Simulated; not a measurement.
Single-point calculation of CH6BClOSi

System: CH6BClOSi.
Method: RKS PBE0-D4/def2-TZVPP.

The geometry is a transition state. The geometry comes from this level: PBE0-D4/def2-TZVP.

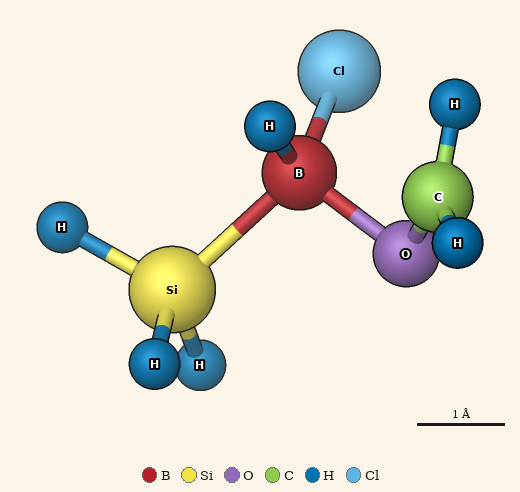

Figure 1. The input geometry (ball-and-stick view, seen at a tilt).

**The input**
```yaml
crystal:
  periodic: [false, false, false]
  atoms:
    - {symbol: B, position_ang: [-0.140264, 0.567705, 0.223219]}
    - {symbol: Si, position_ang: [1.708461, -0.248783, 0.422448]}
    - {symbol: O, position_ang: [-1.087720, -0.710454, 0.322776]}
    - {symbol: C, position_ang: [-1.813417, -0.408935, -0.654118]}
    - {symbol: H, position_ang: [-0.182524, 0.926165, -0.957160]}
    - {symbol: Cl, position_ang: [-0.680991, 1.838595, 1.379582]}
    - {symbol: H, position_ang: [2.735633, 0.816558, 0.266173]}
    - {symbol: H, position_ang: [1.883828, -0.900317, 1.749946]}
    - {symbol: H, position_ang: [1.929626, -1.271850, -0.639206]}
    - {symbol: H, position_ang: [-2.306450, 0.563830, -0.710011]}
    - {symbol: H, position_ang: [-2.046281, -1.172514, -1.403748]}
basis:
  gaussian: {orbitals: def2-TZVPP}
hamiltonian: {xc: pbe0, dispersion: d4}
output: {orbitals: {seedname: orbitals}}
```

Launch command:
```bash
dft run in.yaml --threads 8 --pin off --events-out ev --progress --plain --max-ram 19148MiB
```

**Output**
```
Functional definition: PBE0
  name "PBE0"
  cite "Adamo & Barone, J. Chem. Phys. 110, 6158 (1999) doi:10.1063/1.478522"
  cite "Perdew, Burke & Ernzerhof, Phys. Rev. Lett. 77, 3865 (1996) doi:10.1103/PhysRevLett.77.3865"
  parent pbe
  parameter a = 0.25
  parameter kappa = 0.804
  parameter beta = 0.06672455060314922
  exchange = (1 - a)*pbe_x(kappa = kappa, mu = beta*pi^2/3) + a*exact_x
  correlation = pbe_c(beta = beta)
1470 factors; their error is unknown
mean field evaluation 1: about -24244.9619 eV, gradient 3.7e1 eV
mean field evaluation 2: about -24241.3718 eV, gradient 5.8e1 eV
mean field evaluation 4: about -24247.8159 eV, gradient 2.9e0 eV
mean field evaluation 8: about -24247.8355 eV, gradient 5.1e-2 eV
mean field evaluation 16: about -24247.8843 eV, gradient 6.7e-5 eV
mean field -24247.88427599 eV, -891.0933113363 hartree, gradient 6.7e-5 eV, S^2 0.000000; 0 other end points of the search recorded, 0 dependent functions left out
reference -24247.88431012 eV, -891.0933125907 hartree; 28, 28 occupied and 233, 233 virtual orbitals, 1470 factors
Total energy: -24248.10470053 eV, -891.1014117886 hartree
```

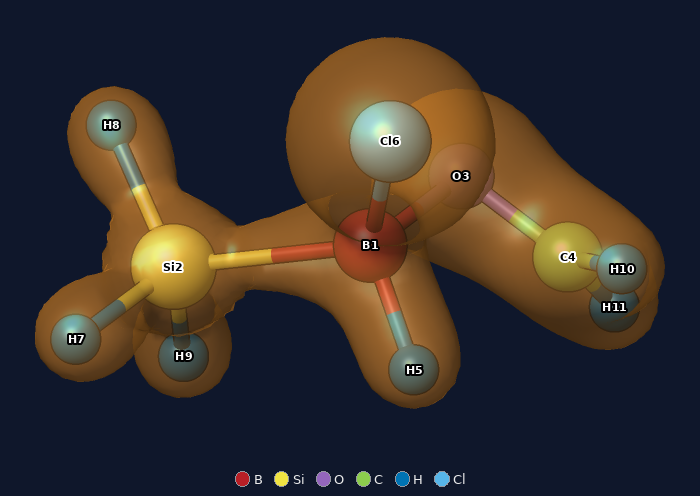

Figure 2. Isosurface of the total electron density at 0.6 e/Å³ (orange), seen from the side. At this value the surface is in one piece. On the grid the lowest density along these lines, outside the cores, is 2.5 e/Å³ (C–O, 1.25 Å), 0.74 e/Å³ (B–O, 1.59 Å), 0.9 e/Å³ (B–Cl, 1.80 Å) and 0.71 e/Å³ (Si–B, 2.03 Å).

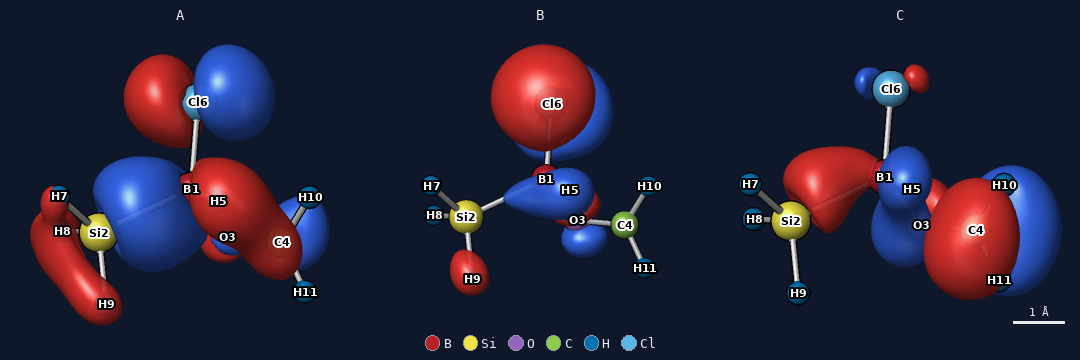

Figure 3. Three frontier orbitals at ±0.1 Å⁻³ᐟ² (red and blue are the two phases). B is the HOMO−1 (−8.57 eV). A is the HOMO (−7.32 eV). Its weight (Hirshfeld) is mainly on Cl6 (30 %), Si2 (20 %) and B1 (20 %). C is the LUMO (−3.06 eV). It lies mainly on C4 (50 %) and O3 (20 %). The HOMO–LUMO gap is 4.26 eV between the orbital energies.

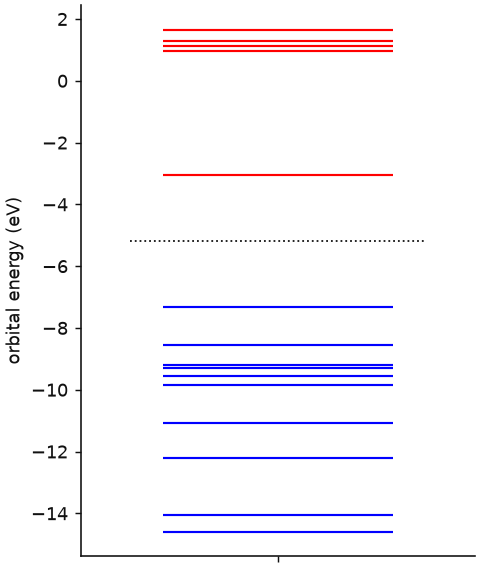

Figure 4. Orbital energies near the frontier; the dotted line parts filled from empty levels, and levels within 0.02 eV of each other stand side by side. Highest filled −7.32 eV, lowest empty −3.06 eV, 4.26 eV apart.

**Summary**

| quantity | value |
| --- | --- |
| outcome | converged |
| total energy | −24248.1047 eV |
| mean-field energy | −24247.8843 eV |
| dispersion energy | −0.2204 eV |
| SCF solution under orbital rotations | stable |
| HOMO | −7.32 eV |
| LUMO | −3.06 eV |
| hardware | 8 threads of Intel Xeon, 31 GiB of memory available, shared host |
| wall time | 1.4 s (CPU time 9.2 s) |
| peak memory | 0.72 GiB |
